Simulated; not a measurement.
# Quasiparticle gap of PdS2 (layers cut from the bulk crystal)

How far does one-shot GW move the PBEsol gap of PdS2 (layers cut from the bulk crystal)?

Calculated with an electronic-structure code; PBEsol, then G0W0 on it, plane waves, PAW.

## 1. The starting structure

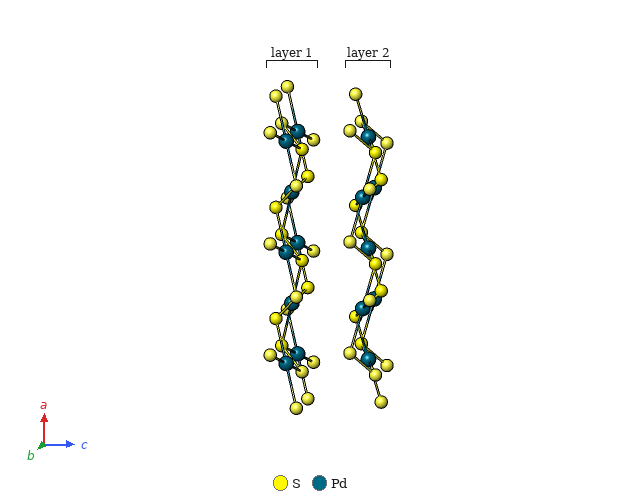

The cell as given, from the side, with the c axis across the page (sulfur yellow, palladium blue). 2×1×1 cells are drawn. Some periodic images of atoms are drawn too.

The cell holds 12 atoms: 8 S and 4 Pd. Cell: a = 5.460 Å, b = 5.541 Å, c = 37.000 Å, α = 90.0°, β = 90.0°, γ = 90.0°. It derives from PdS2. Regions: layer 1, 6 atoms (4 S and 2 Pd); layer 2, 6 atoms (4 S and 2 Pd). Vacuum lies along c.

Coordinates:

```cif
data_structure
_symmetry_space_group_name_H-M 'P 1'
_symmetry_Int_Tables_number 1
_cell_length_a 5.4600
_cell_length_b 5.5410
_cell_length_c 37.0000
_cell_angle_alpha 90.000
_cell_angle_beta 90.000
_cell_angle_gamma 90.000
_cell_volume 1119.39
loop_
_atom_site_label
_atom_site_type_symbol
_atom_site_fract_x
_atom_site_fract_y
_atom_site_fract_z
_atom_site_occupancy
S1 S 0.39300 0.88800 0.43385 1
S2 S 0.10700 0.38800 0.43385 1
Pd3 Pd 0.50000 0.50000 0.44911 1
Pd4 Pd 0.00000 0.00000 0.44911 1
S5 S 0.60700 0.11200 0.46438 1
S6 S 0.89300 0.61200 0.46438 1
S7 S 0.10700 0.11200 0.53562 1
S8 S 0.39300 0.61200 0.53562 1
Pd9 Pd 0.50000 0.00000 0.55089 1
Pd10 Pd 0.00000 0.50000 0.55089 1
S11 S 0.60700 0.38800 0.56615 1
S12 S 0.89300 0.88800 0.56615 1
```

The start is a generated structure, not a measured one. At the settings of the band run the largest force is still 0.07 eV/Å. The default PAW set here is soft_2. Its files were made with PBE. The Coulomb interaction is cut off across the vacuum.

## 2. Relaxing the structure

The structure is relaxed first.

This step: DFT, PBEsol-D3(BJ), plane waves, PAW.

input.yaml reads:

```yaml
crystal:
  lattice:
    - [5.46, 0.0, 0.0]
    - [0.0, 5.541, 0.0]
    - [0.0, 0.0, 37.0]
  atoms:
    - { symbol: S, position: [0.393, 0.888, 0.4338493207] }
    - { symbol: S, position: [0.107, 0.388, 0.4338493207] }
    - { symbol: Pd, position: [0.5, 0.5, 0.4491148643] }
    - { symbol: Pd, position: [0.0, 0.0, 0.4491148643] }
    - { symbol: S, position: [0.607, 0.112, 0.4643804078] }
    - { symbol: S, position: [0.893, 0.612, 0.4643804078] }
    - { symbol: S, position: [0.107, 0.112, 0.5356195922] }
    - { symbol: S, position: [0.393, 0.612, 0.5356195922] }
    - { symbol: Pd, position: [0.5, 0.0, 0.5508851357] }
    - { symbol: Pd, position: [0.0, 0.5, 0.5508851357] }
    - { symbol: S, position: [0.607, 0.388, 0.5661506793] }
    - { symbol: S, position: [0.893, 0.888, 0.5661506793] }
  periodic: [true, true, false]
kpoints:
  mp_grid: { grid: [4, 4, 1] }
hamiltonian:
  xc: pbesol
  dispersion: d3bj
scf:
  occupations: { method: fermi_dirac, width: 0.02 }
relax:
  f_tol: 0.01
  max_steps: 100
  cell: {}
```

Command:

```
dft run input.yaml --threads 4 --pin off --max-ram 17510MiB --backend cpu --events-out ev --progress --plain --runs-dir out
```

Numbers of over 12 decimals in the logs are rounded to 6 here.

Log:

```text
Engine: dft, aarch64-unknown-linux-gnu
Pseudopotentials: kind: paw
Pseudopotential: S, paw, valence charge 6, recommended cutoff 420 eV (normal), S.paw
Pseudopotential: Pd, paw, valence charge 18, recommended cutoff 420 eV (normal), Pd.paw
Functional definition: PBEsol
  exchange = pbesol_x
  correlation = pbesol_c
Crystal: 12 atoms, lattice volume = 1119.393 Å³
Basis set: ecut = 420 eV, 21831 PW (Γ), exchange–correlation on 80×80×500 points (8 copies of the dense FFT grid, shifted against one another)
Bands: 72, of which v1, the nominal top of the filled ones, is band 60 counted from 1 (59 counted from 0)
Symmetry: 4 space group operations
Space group: Pca21 (ITA 29), of the structure as read, at distance tolerance 1.0e-4 Å
k-points: 9 of 16 (time reversal used)
Non-local potential: S, projectors of the file, l = 0: 2, l = 1: 2, l = 2: 2
Non-local potential: Pd, projectors of the file, l = 0: 2, l = 1: 2, l = 2: 2, l = 3: 1
PAW form: soft (Blöchl's): semilocal exchange-correlation on the pseudo side does not see the compensation charge
PAW frozen core: S, regenerated for the run's functional, and the local potential with it (the file was generated under x = pbe(κ = 0.804, μ = 0.219515), c = pbe(β = 0.066725))
PAW frozen core: Pd, regenerated for the run's functional, and the local potential with it (the file was generated under x = pbe(κ = 0.804, μ = 0.219515), c = pbe(β = 0.066725))
PAW one-centre angular grid: S, 110 points (default); XC on 64 Gauss nodes
PAW one-centre angular grid: Pd, 590 points (default); XC on 64 Gauss nodes
Initial density: superposition of atomic densities (neutral atoms: chi_scale 0, normalization atom), corrected by the library's trained network
Initial wavefunctions: pseudopotential atomic-orbital guess
Functional: x = pbesol(κ = 0.804, μ = 0.123457), c = pbesol(β = 0.046)
SCF iter   1: F=—  HF=-34712.000838 eV  |F-HF|=—  |Δ(HF+E_count)|=         —  Δρ=3.35e-3  dr2=1.12e-1  ethr=1.77e-3  ⟨swp⟩=16.7  Hψ=4808  notcnv=0  defer=3
preconditioner: auto → Resta (q_TF=auto, 1.880 Å⁻¹)  ε∞=2.5  [insulator: Δε(μ)=0.525 eV  Ē_g=8.415 eV  σ=0.020 eV  W_gap=1.00  n_scr=134 (ndim 8)  ℏωp=10.4 eV  f_vac=0.773  D(μ)=0.00/eV (n_scr^D=0)  ε∞_Penn≈2.5  vacuum switching on, ρ_ref=5.1e-3 e/Å³]
SCF iter   2: F=—  HF=-34711.982705 eV  |F-HF|=—  |Δ(HF+E_count)|=   1.81e-2  Δρ=1.73e-3  dr2=3.71e-2  ethr=9.34e-5  ⟨swp⟩=3.9  Hψ=1639  notcnv=0  defer=40
SCF iter   3: F=—  HF=-34711.978162 eV  |F-HF|=—  |Δ(HF+E_count)|=   4.54e-3  Δρ=1.00e-3  dr2=9.98e-3  ethr=3.09e-5  ⟨swp⟩=3.3  Hψ=1448  notcnv=0  defer=40
SCF iter   4: F=—  HF=-34711.977260 eV  |F-HF|=—  |Δ(HF+E_count)|=   9.01e-4  Δρ=3.82e-4  dr2=1.35e-3  ethr=8.32e-6  ⟨swp⟩=2.8  Hψ=1060  notcnv=0  defer=40
SCF iter   5: F=—  HF=-34711.977323 eV  |F-HF|=—  |Δ(HF+E_count)|=   6.32e-5  Δρ=6.39e-5  dr2=6.37e-5  ethr=1.13e-6  ⟨swp⟩=3.2  Hψ=1326  notcnv=0  defer=40
SCF iter   6: F=—  HF=-34711.976883 eV  |F-HF|=—  |Δ(HF+E_count)|=   4.40e-4  Δρ=2.13e-5  dr2=5.38e-6  ethr=5.31e-8  ⟨swp⟩=3.9  Hψ=1410  notcnv=0  defer=40
SCF iter   7: F=—  HF=-34711.976886 eV  |F-HF|=—  |Δ(HF+E_count)|=   3.19e-6  Δρ=6.43e-6  dr2=5.98e-7  ethr=4.49e-9  ⟨swp⟩=3.1  Hψ=1223  notcnv=0  defer=40
SCF iter   8: F=-34711.976887 eV  HF=-34711.976887 eV  |F-HF|=3.64e-8  |Δ(HF+E_count)|=   3.96e-7  Δρ=2.04e-6  dr2=4.75e-8  ethr=8.33e-11  ⟨swp⟩=6.9  Hψ=3177  notcnv=0
SCF 1 converged in 8 iterations: F = -34711.976887 eV  dr2 = 4.75e-8
  greatest PAW one-centre occupation: 0.999 electrons in one spin orbital (limit 2), on the Pd atom at site 9 (counted from 0), in its partial waves of l = 0
relax step   1: F+E_penalty+E_count = -34711.97688691 eV  Δ(F+E_penalty+E_count) = +0.000e0 eV  max|allowed force component| = 6.536e-1 eV/Å  Δτ_max = 0.0000 Å  P = -0.299 N/m  Ω = 1119.393 Å³  fix = [c, alpha, beta]  reactions: c +0.000 N/m  (8 SCF iters, dr2 threshold 1.00e-7 eV, accepted)
[...]
relax step   2: F+E_penalty+E_count = -34712.23725211 eV  Δ(F+E_penalty+E_count) = -2.604e-1 eV  max|allowed force component| = 2.328e-1 eV/Å  Δτ_max = 0.1958 Å  P = +0.336 N/m  Ω = 1099.540 Å³  energy of the carried Pulay correction = +8.095e-4 eV  fix = [c, alpha, beta]  reactions: c +0.000 N/m  (9 SCF iters, dr2 threshold 1.20e-6 eV, accepted)
[...]
relax step   3: F+E_penalty+E_count = -34712.13394078 eV  Δ(F+E_penalty+E_count) = +1.033e-1 eV  max|allowed force component| = 4.602e-1 eV/Å  Δτ_max = 0.1138 Å  P = -0.272 N/m  Ω = 1092.004 Å³  energy of the carried Pulay correction = +1.121e-3 eV  fix = [c, alpha, beta]  (10 SCF iters, dr2 threshold 1.20e-6 eV, rejected (line search))
[...]
relax step   4: F+E_penalty+E_count = -34712.26278647 eV  Δ(F+E_penalty+E_count) = -2.553e-2 eV  max|allowed force component| = 1.465e-2 eV/Å  Δτ_max = 0.0328 Å  P = +0.062 N/m  Ω = 1095.897 Å³  energy of the carried Pulay correction = +9.596e-4 eV  fix = [c, alpha, beta]  reactions: c +0.000 N/m  (12 SCF iters, accepted)
[...]
relax step   5: F+E_penalty+E_count = -34712.26302619 eV  Δ(F+E_penalty+E_count) = -2.397e-4 eV  max|allowed force component| = 8.183e-3 eV/Å  Δτ_max = 0.0079 Å  P = +0.022 N/m  Ω = 1095.316 Å³  energy of the carried Pulay correction = +9.836e-4 eV  fix = [c, alpha, beta]  reactions: c +0.000 N/m  (8 SCF iters, dr2 threshold 1.34e-8 eV, accepted)
[...]
relax step   6: F+E_penalty+E_count = -34712.26208923 eV  Δ(F+E_penalty+E_count) = +9.370e-4 eV  max|allowed force component| = 8.190e-3 eV/Å  Δτ_max = 0.0000 Å  P = +0.023 N/m  Ω = 1095.316 Å³  fix = [c, alpha, beta]  reactions: c +0.000 N/m  stress off target by 4.50e-2 N/m on what of the cell is left free  SCF on the basis re-selected at this cell (its energy is not comparable with the rows above)  (7 SCF iters)
basis re-selected at this cell: Δ(F+E_penalty+E_count) = +9.370e-4 eV, ΔP = +0.001 N/m vs the last step (what re-selecting the basis moved, of the pressure what is left beyond the Pulay correction that the steps carried, after the strain that the cell walked since its last selection, with what the two solves' SCF thresholds leave and, on support functions, any second-order correction that the steps lacked; it is no m [...]
SCF converged after 7 iterations
Free energy (F): -34712.262089 eV
Harris-Foulkes:  -34712.262089 eV  (|F-HF|=8.73e-11)
Internal energy: -34712.262089 eV  (E = F + TS)
E sigma→0 (E₀):  -34712.262089 eV
Entropy (-TS):   -0.000000 eV (-0.000 meV/atom)
Fermi energy:    -4.751999 eV
--- Per-component energies (eV) ---
  E_band       = -2998.017177
  E_kinetic    = 2912.452936
  E_local      = -326606.446007  (includes V_loc(G=0)·N_el)
  E_nonlocal   = 1105.659208
  E_hartree    = 161246.444395
  E_xc         = -1439.971654
  E_vxc        = -1544.062350  (∫ρ·V_xc dr)
  E_paw        = -19412.504529  (= ΣΔE_a)
  E_vpaw       = -1358.509671  (= ΣTr[D̂ρ^β])
  E_aug_tail   = 0.000805  (compensation charges beyond the density's cutoff)
  E_ewald      = 147483.187354
  E_disp       = -2.790288  (pairwise vdW)
  E_core_change = 1.705691  (= ΣΔE_core)
  E_smearing   = -0.000000  (= −TS)
  E_closure    = 0.000000  (closes the sum)
  Σ components = -34712.262089   (vs F -34712.262089, Δ=0.00e0)
--- Forces (eV/Å), atoms counted from 1 ---
  atom   1  S      0.00257609    -0.00164577     0.00079609
  atom   2  S     -0.00257609    -0.00164577     0.00079609
  atom   3  Pd    -0.00299541     0.00819052     0.00142902
  atom   4  Pd     0.00299541     0.00819052     0.00142902
  atom   5  S      0.00184137    -0.00654462    -0.00206397
  atom   6  S     -0.00184137    -0.00654462    -0.00206397
  atom   7  S      0.00184137    -0.00654462     0.00206397
  atom   8  S     -0.00184137    -0.00654462     0.00206397
  atom   9  Pd     0.00299541     0.00819052    -0.00142902
  atom  10  Pd    -0.00299541     0.00819052    -0.00142902
  atom  11  S     -0.00257609    -0.00164577    -0.00079609
  atom  12  S      0.00257609    -0.00164577    -0.00079609
  max |Σ_I F_I| component: 5.31e-7 eV/Å
--- 2D stress c σ (N/m, compression-positive) ---
        0.044951       0.000000       0.000000
        0.000000       0.000535       0.000000
        0.000000       0.000000       0.000000
  P = ½ c Tr σ = 0.0227 N/m
--- Relaxed structure (5 steps of the walk, 4 accepted, 1 SCFs on fresh bases) ---
  F+E_penalty+E_count = -34712.26208923 eV   max|allowed force component| = 8.190e-3 eV/Å   (the final SCF, on the basis selected at the relaxed cell)
  cell:  # Å, volume = 1095.3156 Å³
    - [5.395983, 0.0, 0.0]
    - [0.0, 5.486141, 0.0]
    - [0.0, 0.0, 37.0]
  atoms:
    - { symbol: S, position: [0.394720, 0.888092, 0.435085] }
    - { symbol: S, position: [0.105280, 0.388092, 0.435085] }
    - { symbol: Pd, position: [0.495391, 0.501752, 0.454395] }
    - { symbol: Pd, position: [0.00460875, 0.00175204, 0.454395] }
    - { symbol: S, position: [0.604355, 0.110156, 0.469462] }
    - { symbol: S, position: [0.895645, 0.610156, 0.469462] }
    - { symbol: S, position: [0.104355, 0.110156, 0.530538] }
    - { symbol: S, position: [0.395645, 0.610156, 0.530538] }
    - { symbol: Pd, position: [0.504609, 0.00175204, 0.545605] }
    - { symbol: Pd, position: [-0.00460875, 0.501752, 0.545605] }
    - { symbol: S, position: [0.605280, 0.388092, 0.564915] }
    - { symbol: S, position: [0.894720, 0.888092, 0.564915] }
```

Wall time 1.8 min (4 threads of Arm Neoverse V1, shared host); peak memory 2 GiB; 6.8 min of CPU time.

Step by step:

| step | energy less that of the first step (eV) | largest force component (eV/Å) | volume (Å³) |
| --- | --- | --- | --- |
| 1 | 0.0000 | 0.6536 | 1119.39 |
| 2 | -0.2604 | 0.2328 | 1099.54 |
| 3 | -0.1571 | 0.4602 | 1092.00 |
| 4 | -0.2859 | 0.0147 | 1095.90 |
| 5 | -0.2861 | 0.0082 | 1095.32 |
| 6* | -0.2852 | 0.0082 | 1095.32 |

Relaxation steps marked * repeat the geometry before them on a plane-wave basis chosen anew for their cell, so energy and pressure can jump there. Relaxation step 3 was tried and not accepted.

Forces are held to the 4 operations that the run works with; a distortion that breaks them can't arise in this run.

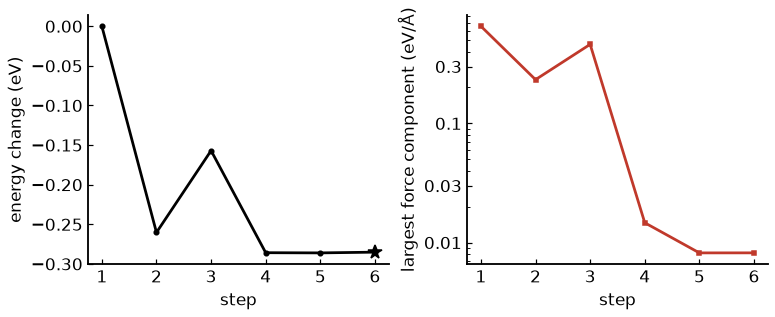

Energy and largest force along the relaxation. Stars mark steps on a basis chosen anew.

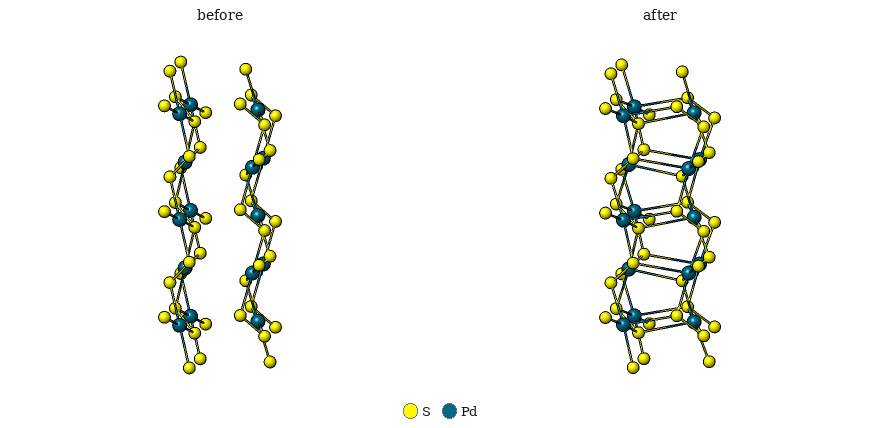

Before and after, at one scale.

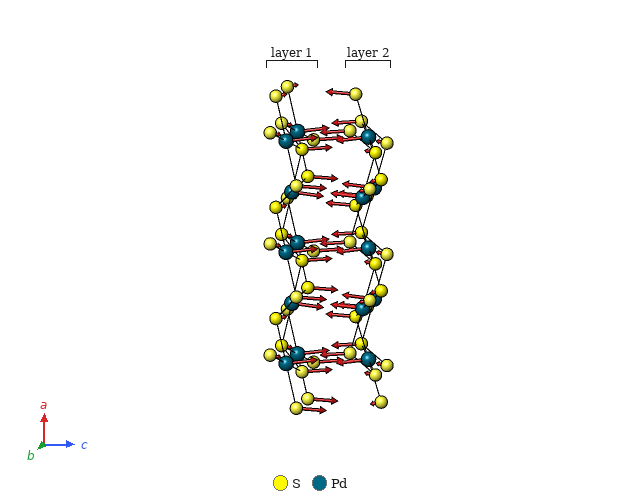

Displacements in the relaxation, exaggerated, measured against the changing cell; the longest in the cell stands for 0.20 Å. 2×1×1 cells are drawn. Some periodic images of atoms are drawn too.

| cell as run | before | after | change |
| --- | --- | --- | --- |
| a (Å) | 5.460 | 5.396 | -1.2 % |
| b (Å) | 5.541 | 5.486 | -1.0 % |

The atoms that moved most (Å, along periodic axes as changes of fractional coordinates times the final cell, across vacuum about the mean position):

| atom | dx | dy | dz | length |
| --- | --- | --- | --- | --- |
| Pd9 | 0.025 | 0.010 | -0.195 | 0.197 |
| Pd10 | -0.025 | 0.010 | -0.195 | 0.197 |
| Pd4 | 0.025 | 0.010 | 0.195 | 0.197 |
| Pd3 | -0.025 | 0.010 | 0.195 | 0.197 |
| S5 | -0.014 | -0.010 | 0.188 | 0.189 |
| S6 | 0.014 | -0.010 | 0.188 | 0.189 |
| S8 | 0.014 | -0.010 | -0.188 | 0.189 |
| S7 | -0.014 | -0.010 | -0.188 | 0.189 |

(Part 1 of 2 ends here.)

[Paths, hosts, dates, memory and timing lines, banners, echoed tables and standing remarks are left out of the program output.]

[Logs are printed without paths, hosts, clocks, repeated set-up lines and the standing remarks that a program may print on its own settings, such as how far it seeks lower states.]

[Runs of the session that timed out or met a known fault of the program may be left out.]

[Cells called generated may have been cut or substituted from an entry of the Crystallography Open Database or the Materials Project.]

[Hosts, paths, dates, database ids (printed as entryN), source tags and the programs' standing remarks are cut or masked in the printed files.]
